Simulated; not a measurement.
## Mg (Im-3m, 1 atom in the cell): phonon inputs changed

Aim: a phonon run on Mg (Im-3m, 1 atom in the cell) at the usual settings, then tests of other inputs against it.

Method: DFT PBEsol, scalar-relativistic, plane waves, PseudoDojo norm-conserving pseudopotentials.

This is not the structure that Mg takes at ambient pressure and room temperature (hexagonal, No. 194); it is a model or a phase of other conditions.

### Step 1. Starting point

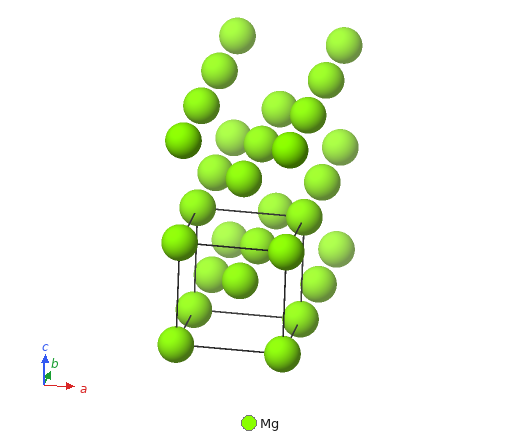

Start, viewed slightly off an axis; magnesium green. 1×3×2 cells are drawn. This picture shows the conventional cell, with its axes. Some periodic images of atoms are drawn too.

### Step 2. The dispersion

The cell comes from relaxations at this level that are not shown. Stability and thermal properties need the whole zone. Linear response on a 4×4×4 q mesh gives force constants as far as a supercell of that size would.

Contents of input.yaml:

```yaml
crystal:
  lattice:
    - [-1.7787033697, 1.7787033697, 1.7787033697]
    - [1.7787033697, -1.7787033697, 1.7787033697]
    - [1.7787033697, 1.7787033697, -1.7787033697]
  atoms:
    - { symbol: Mg, position: [0.0, 0.0, 0.0] }
kpoints:
  mp_grid: { grid: [16, 16, 16] }
hamiltonian:
  xc: pbesol
  pseudopotentials: { kind: nc, accuracy: standard }
scf:
  occupations: { method: methfessel_paxton, width: 0.15 }
output:
  eigenvalues: true
phonons:
  method: dfpt
  qmesh: [4, 4, 4]
  temperatures: { t_max: 1000, t_step: 50 }
  qpath:
    path:
      - [[0.0, 0.0, 0.0], [0.5, -0.5, 0.5], [0.0, 0.0, 0.5], [0.0, 0.0, 0.0], [0.25, 0.25, 0.25], [0.5, -0.5, 0.5]]
      - [[0.25, 0.25, 0.25], [0.0, 0.0, 0.5]]
    npoints: 10
```

Started as:

```console
$ dft run input.yaml --threads 4 --pin off --max-ram 7168MiB --backend cpu --events-out ev --progress --plain --runs-dir out
```

Numbers of over 12 decimals in the logs are rounded to 6 here.

The program printed:

```text
Engine: dft, aarch64-unknown-linux-gnu
Pseudopotentials: kind: nc
Pseudopotential: Mg, nc, valence charge 10, recommended cutoff 1142.878222 eV (normal), Mg.nc.paw (PseudoDojo's, or run here from an input of PseudoDojo's; its table is named by hamiltonian.pseudopotentials.accuracy)
Functional definition: PBEsol
  exchange = pbesol_x
  correlation = pbesol_c
Crystal: 1 atoms, lattice volume = 22.510 Å³
Basis set: ecut = 1142.878222 eV, 1985 PW (Γ), exchange–correlation on 72×72×72 points (8 copies of the dense FFT grid, shifted against one another)
Bands: 9, of which v1, the nominal top of the filled ones, is band 5 counted from 1 (4 counted from 0)
Symmetry: 48 space group operations
k-points: 145 of 4096
Non-local potential: Mg, projectors of the file, l = 0: 2, l = 1: 2
Initial density: superposition of atomic densities (chi_scale 0.1, normalization cell)
Initial wavefunctions: pseudopotential atomic-orbital guess
Functional: x = pbesol(κ = 0.804, μ = 0.123457), c = pbesol(β = 0.046)
SCF iter   1: F=—  HF=-1613.770150 eV  |F-HF|=—  |Δ(HF+E_count)|=         —  Δρ=1.43e-2  dr2=5.09e-2  ethr=3.10e-3  ⟨swp⟩=5.4  Hψ=10052  notcnv=0
preconditioner: auto → none  [metal: Δε(μ)=0.059 eV  Ē_g=10.169 eV  σ=0.150 eV  W_gap=0.32  n_scr=0 (ndim 8)  ℏωp=11.1 eV  f_vac=0.000  D(μ)=0.47/eV (n_scr^D=0)]
SCF iter   2: F=—  HF=-1613.761019 eV  |F-HF|=—  |Δ(HF+E_count)|=   9.13e-3  S|Δr|=    0.00e0  Δρ=7.13e-3  dr2=1.10e-2  ethr=5.09e-4  ⟨swp⟩=1.0  Hψ=2474  notcnv=0
SCF iter   3: F=—  HF=-1613.759289 eV  |F-HF|=—  |Δ(HF+E_count)|=   1.73e-3  S|Δr|=    0.00e0  Δρ=5.20e-4  dr2=2.26e-5  ethr=1.10e-4  ⟨swp⟩=1.0  Hψ=1299  notcnv=0  defer=1
SCF iter   4: F=—  HF=-1613.759341 eV  |F-HF|=—  |Δ(HF+E_count)|=   5.26e-5  S|Δr|=    0.00e0  Δρ=1.08e-4  dr2=1.11e-6  ethr=2.26e-7  ⟨swp⟩=2.1  Hψ=1910  notcnv=0  defer=1
SCF iter   5: F=—  HF=-1613.759342 eV  |F-HF|=—  |Δ(HF+E_count)|=   4.87e-7  S|Δr|=    0.00e0  Δρ=3.95e-5  dr2=1.10e-7  ethr=1.11e-8  ⟨swp⟩=2.0  Hψ=2023  notcnv=0  defer=1
SCF iter   6: F=—  HF=-1613.759342 eV  |F-HF|=—  |Δ(HF+E_count)|=   5.08e-8  S|Δr|=    0.00e0  Δρ=1.41e-5  dr2=1.48e-8  ethr=1.10e-9  ⟨swp⟩=2.0  Hψ=1963  notcnv=0  defer=1
SCF iter   7: F=—  HF=-1613.759342 eV  |F-HF|=—  |Δ(HF+E_count)|=   7.95e-9  S|Δr|=    0.00e0  Δρ=2.32e-6  dr2=4.32e-10  ethr=1.48e-10  ⟨swp⟩=2.3  Hψ=1951  notcnv=0  defer=1
SCF iter   8: F=-1613.759342 eV  HF=-1613.759342 eV  |F-HF|=2.50e-12  |Δ(HF+E_count)|=  2.29e-10  S|Δr|=    0.00e0  Δρ=1.91e-7  dr2=3.10e-12  ethr=1.00e-12  ⟨swp⟩=5.0  Hψ=6063  notcnv=0
SCF 1 converged in 8 iterations: F = -1613.759342 eV  dr2 = 3.10e-12
NSCF: frozen V_eff on 145 k-points
WARN: eigensolver did not converge in 37 slots of this pass, the one above among them; of largest residual over every band (k=103): 1 band(s) unlocked (lowest unlocked band 8, counted from 0; max residual 5.92e-2 eV among the unlocked bands, 5.92e-2 eV over every band); of lowest unlocked band (k=0): band 8
NSCF: frozen V_eff on 349 k-points
DFPT response loops at q = (0, 0, 0) (fractional): preconditioner auto → Kerker (q_TF=auto, 2.383 Å⁻¹) (partly filled bands, converged f_vac=0.000); β = 1.00, the filter's whole step (`scf.mixing.beta` (0.50) is not read by the response loops under this deck's `scf.mixing.preconditioner`; to damp them name `kerker` or `kerker_dos`, under which they read `scf.mixing.beta`, and type it under 1.00, their step now; both keys bind the ground state too); Broyden in place of MSR1
NSCF: frozen V_eff on 4352 k-points
DFPT response loops at q = (0, 0, 0.25) (fractional): mixed as the last ones told, above
NSCF: frozen V_eff on 2196 k-points
DFPT response loops at q = (0, 0, -0.5) (fractional): mixed as the last ones told, above
NSCF: frozen V_eff on 8192 k-points
DFPT response loops at q = (0, 0.25, 0.25) (fractional): mixed as the last ones told, above
phonons.qmesh, q = [0.0000, 0.2500, 0.2500]: its response loops start from zero, take more passes and end by a threshold: the memory limit or budget leaves too little room for the subspace of the ground state's own states beside the solves, or none could be made (phonons.method)
NSCF: frozen V_eff on 1178 k-points
DFPT response loops at q = (0.25, 0.25, 0.25) (fractional): mixed as the last ones told, above
NSCF: frozen V_eff on 2320 k-points
DFPT response loops at q = (0.25, 0.25, -0.25) (fractional): mixed as the last ones told, above
NSCF: frozen V_eff on 4352 k-points
DFPT response loops at q = (0.25, -0.5, -0.5) (fractional): mixed as the last ones told, above
NSCF: frozen V_eff on 698 k-points
DFPT response loops at q = (-0.5, -0.5, -0.5) (fractional): mixed as the last ones told, above
SCF converged after 8 iterations
Stability not checked: this state was not tested for a lower state beside it, because cold or Methfessel-Paxton smearing, or corrected tetrahedra, fill the levels in a way that the test cannot read (fill_not_monotonic; see scf.lower_state_search)
Free energy (F): -1613.759342 eV
Harris-Foulkes:  -1613.759342 eV  (|F-HF|=2.50e-12)
Internal energy: -1613.759361 eV  (E = F + TS)
E sigma→0 (E₀):  -1613.759347 eV
Entropy (-TS):   0.000020 eV (0.020 meV/atom)
Fermi energy:    5.756622 eV
--- Per-component energies (eV) ---
  E_band       = -355.848689
  E_kinetic    = 921.726337
  E_local      = -1680.384839  (includes V_loc(G=0)·N_el)
  E_nonlocal   = -492.955813
  E_hartree    = 586.186134
  E_xc         = -211.788027
  E_vxc        = -276.606718  (∫ρ·V_xc dr)
  E_ewald      = -736.543152
  E_smearing   = 0.000020  (= −TS)
  E_closure    = 0.000000  (closes the sum)
  Σ components = -1613.759342   (vs F -1613.759342, Δ=0.00e0)
--- Band table (eV; the first three rows and the last of 145) ---
  k-point 0: bands = ["-70.0007", "-36.9461", "-36.9461", "-36.9461", "-1.2950", "18.9817", "18.9817", "18.9817", "20.9972"]
  k-point 1: bands = ["-70.0005", "-36.9475", "-36.9466", "-36.9461", "-1.2016", "17.8395", "18.4894", "18.5081", "20.0073"]
  k-point 2: bands = ["-70.0001", "-36.9513", "-36.9480", "-36.9461", "-0.9219", "15.7017", "17.5745", "17.7069", "18.9758"]
  k-point 144: bands = ["-69.9942", "-36.9729", "-36.9729", "-36.9729", "9.6328", "9.6328", "9.6328", "9.7790", "9.7790"]
--- Phonons (Γ-DFPT): 1 representative perturbation + reference (Σ response iterations 3) ---
  ASR residual: 2.210e-3 → 0.000e0 eV/Å²; symmetrization residual: 1.301e-18 eV/Å²
  ASR residual per site (eV/Å²): 2.21e-3
  Γ frequencies (cm⁻¹): 0.00 0.00 0.00
--- Phonons (arbitrary-q DFPT): 8 irreducible q on the 4×4×4 mesh ---
  q = [0.0000, 0.0000, 0.0000] (star 1, of the zone-centre solve; hermiticity 2.74e-25, symmetrization 9.81e-16): -0.00 -0.00 -0.00
  q = [0.0000, 0.0000, 0.2500] (star 12, 2 solved perturbations in 3336 linear systems a pass and spin channel, the states on 2176 of 4096 k-point pairs; hermiticity 5.60e-13, symmetrization 2.42e-12, the responses' own estimated error 6.2e-5 eV/Å²): -15.37 131.61 181.97
  q = [0.0000, 0.0000, -0.5000] (star 6, 2 solved perturbations in 1719 linear systems a pass and spin channel, the states on 1098 of 4096 k-point pairs; hermiticity 1.41e-12, symmetrization 9.19e-13, the responses' own estimated error 5.9e-5 eV/Å²): -32.45 185.03 255.70
  q = [0.0000, 0.2500, 0.2500] (star 24, 2 solved perturbations in 6272 linear systems a pass and spin channel, the states on 4096 of 4096 k-point pairs; hermiticity 2.00e-5, symmetrization 1.29e-12): 96.43 173.59 232.41
  q = [0.2500, 0.2500, 0.2500] (star 2, 1 solved perturbation on 589 of 4096 k-point pairs; hermiticity 1.84e-12, symmetrization 4.37e-12, the responses' own estimated error 6.3e-5 eV/Å²): 176.18 176.18 176.18
  q = [0.2500, 0.2500, -0.2500] (star 6, 2 solved perturbations in 1808 linear systems a pass and spin channel, the states on 1160 of 4096 k-point pairs; hermiticity 1.60e-12, symmetrization 6.87e-13, the responses' own estimated error 6.1e-5 eV/Å²): 171.92 171.92 174.27
  q = [0.2500, -0.5000, -0.5000] (star 12, 2 solved perturbations in 3336 linear systems a pass and spin channel, the states on 2176 of 4096 k-point pairs; hermiticity 6.58e-13, symmetrization 9.55e-13, the responses' own estimated error 6.0e-5 eV/Å²): 171.11 211.21 246.69
  q = [-0.5000, -0.5000, -0.5000] (star 1, 1 solved perturbation on 349 of 4096 k-point pairs; hermiticity 5.08e-13, symmetrization 4.31e-12, the responses' own estimated error 6.2e-5 eV/Å²): 237.82 237.82 237.82
  sum rule: each row above includes the acoustic sum rule's correction from the zone centre's row sums; it moved no ω² by more than (4.97 cm⁻¹)²
  mesh force constants: q→R imaginary residual 0.00e0; ASR residual 2.210e-3 → 0.000e0 eV/Å²; symmetrization residual 8.882e-16 eV/Å²
  interpolated dispersion: 62 rows × 3 modes
  density of states and harmonic sums: on the 24×24×24 q-mesh, interpolated from the force constants of a 4×4×4 supercell (no non-analytic term)
  largest difference from the sums on the solved wave vectors: F 7.44e-2 eV, S 9.99e-5 and C_V 2.57e-5 eV/K
  zero-point energy: 0.030500 eV/cell   skipped modes (ω ≤ 0): 21, of them read as no rigid motion or as one in doubt: 18 (3.168e-2 modes/cell left out, lowest -32.50 cm⁻¹)   left out of the sums: 1.06e-2 of the cell's modes: C_V's classical limit lies that fraction below 3 k_B per atom; for a crystal, a wire or a layer, F and S can be off by more, and a phonons.interpolated_qmesh denser along its periods is the remedy for the sampling
```

Wall time 3.3 min (4 threads of Arm Neoverse V2, shared host); peak memory 4.8 GiB; 13 min of CPU time.

Numbers from this step:

```yaml
volume_per_atom: 22.51 Å³
gap_on_the_k_mesh: 0 eV
sum_rule_residual_before_enforcement: 0.002210 eV/Å²
lowest_frequency_on_the_path: -32.50 cm⁻¹
highest_frequency_on_the_path_or_at_a_solved_wavevector: 255.7 cm⁻¹
lowest_mode_on_the_q_mesh_acoustic_modes_at_gamma_apart: -32.45 cm⁻¹
```

Frequencies (cm⁻¹) solved at each irreducible wavevector; negative means imaginary. Frequencies by wavevector, by row:

```csv
q in reciprocal lattice units,star,mode 1,mode 2,mode 3
0 0 0,1,0,0,0
0 0 0.25,12,-15.4,131.6,182
0 0 -0.5,6,-32.5,185,255.7
0 0.25 0.25,24,96.4,173.6,232.4
0.25 0.25 0.25,2,176.2,176.2,176.2
0.25 0.25 -0.25,6,171.9,171.9,174.3
0.25 -0.5 -0.5,12,171.1,211.2,246.7
-0.5 -0.5 -0.5,1,237.8,237.8,237.8
```

Symmetry leaves 8 wavevectors to solve. The lowest mode among them, the acoustic zeros apart, lies at q = (0, 0, -0.5) and is imaginary, 32.5i cm⁻¹, so the energy falls along it.

### Step 3. Test: Anderson mixing at beta 1.5

The change under test: Anderson mixing at beta 1.5. Strong mixing can keep the SCF from settling. Against the base run the input also has no q mesh and a cap on SCF iterations.

input.yaml, the sections that differ from step 2:

```yaml
scf:
  occupations: { method: methfessel_paxton, width: 0.15 }
  max_iter: 50
  mixing: { algorithm: anderson, beta: 1.5, ndim: 1, preconditioner: none }
phonons:
  method: dfpt
# crystal, kpoints, hamiltonian, output: as in step 2
```

The program printed:

```text
Error: invalid value for `scf.mixing.beta`: must be finite and in (0, 1]; got 1.5
```

The job ended after 0.01 s (4 threads; peak memory 0.14 GiB).

The input was rejected at the start.

The program's message: “Error: invalid value for `scf.mixing.beta`: must be finite and in (0, 1]; got 1.5”

The fault put into the input: mixing far too strong.

### Step 4. Test: shifted k mesh

The change under test: shifted k mesh. A shifted mesh samples other points and can lower the symmetry. Against the base run the input also has a 2×2×2 q mesh.

input.yaml, the sections that differ from step 3:

```yaml
kpoints:
  mp_grid: { grid: [16, 16, 16], shift: [0.5, 0.5, 0.5] }
scf:
  occupations: { method: methfessel_paxton, width: 0.15 }
phonons:
  method: dfpt
  qmesh: [2, 2, 2]
  temperatures: { t_max: 1000, t_step: 50 }
  qpath:
    path:
      - [[0.0, 0.0, 0.0], [0.5, -0.5, 0.5], [0.0, 0.0, 0.5], [0.0, 0.0, 0.0], [0.25, 0.25, 0.25], [0.5, -0.5, 0.5]]
      - [[0.25, 0.25, 0.25], [0.0, 0.0, 0.5]]
    npoints: 10
# crystal, hamiltonian, output: as in step 3
```

The program printed:

```text
[...]
Crystal: 1 atoms, lattice volume = 22.510 Å³
Basis set: ecut = 1142.878222 eV, 1985 PW (Γ), exchange–correlation on 72×72×72 points (8 copies of the dense FFT grid, shifted against one another)
Bands: 9, of which v1, the nominal top of the filled ones, is band 5 counted from 1 (4 counted from 0)
Symmetry: 48 space group operations
k-points: 140 of 4096
[...]
SCF iter   1: F=—  HF=-1613.771967 eV  |F-HF|=—  |Δ(HF+E_count)|=         —  Δρ=1.44e-2  dr2=5.15e-2  ethr=3.10e-3  ⟨swp⟩=5.4  Hψ=9715  notcnv=0
[...]
SCF iter   8: F=-1613.761091 eV  HF=-1613.761091 eV  |F-HF|=2.50e-12  |Δ(HF+E_count)|=  2.51e-10  S|Δr|=    0.00e0  Δρ=1.97e-7  dr2=3.28e-12  ethr=1.00e-12  ⟨swp⟩=5.1  Hψ=5857  notcnv=0
SCF 1 converged in 8 iterations: F = -1613.761091 eV  dr2 = 3.28e-12
NSCF: frozen V_eff on 140 k-points
[...]
SCF converged after 8 iterations
[...]
Free energy (F): -1613.761091 eV
[...]
Internal energy: -1613.760770 eV  (E = F + TS)
E sigma→0 (E₀):  -1613.761011 eV
Entropy (-TS):   -0.000321 eV (-0.321 meV/atom)
Fermi energy:    5.689825 eV
[...]
--- Band table (eV; the first three rows and the last of 140) ---
[...]
ASR residual: 2.226e-3 → 0.000e0 eV/Å²; symmetrization residual: 1.301e-18 eV/Å²
  ASR residual per site (eV/Å²): 2.23e-3
  Γ frequencies (cm⁻¹): 0.00 0.00 0.00
--- Phonons (arbitrary-q DFPT): 3 irreducible q on the 2×2×2 mesh ---
[...]
interpolated dispersion: 62 rows × 3 modes
[...]
```

Wall time 21 s (4 threads); peak memory 1.8 GiB; 79 s of CPU time.

This step gave:

```yaml
sum_rule_residual_before_enforcement: 0.002226 eV/Å²
lowest_frequency_on_the_path: -29.26 cm⁻¹
highest_frequency_on_the_path_or_at_a_solved_wavevector: 247.7 cm⁻¹
lowest_mode_on_the_q_mesh_acoustic_modes_at_gamma_apart: -29.26 cm⁻¹
```

Frequencies (cm⁻¹) solved at each irreducible wavevector; negative means imaginary. Frequencies by wavevector, by row:

```csv
q in reciprocal lattice units,star,mode 1,mode 2,mode 3
0 0 0,1,0,0,0
0 0 -0.5,6,-29.3,185.2,247.7
-0.5 -0.5 -0.5,1,239.8,239.8,239.8
```

With shifted k mesh the modes at the wavevectors that both meshes hold move by up to 8.0 cm⁻¹.

(Continued in part 2 of 2.)

[Logs are printed without paths, hosts, clocks, repeated set-up lines and the standing remarks that a program may print on its own settings, such as how far it seeks lower states.]

[Hosts, paths, dates, database ids (printed as entryN), source tags and the programs' standing remarks are cut or masked in the printed files.]
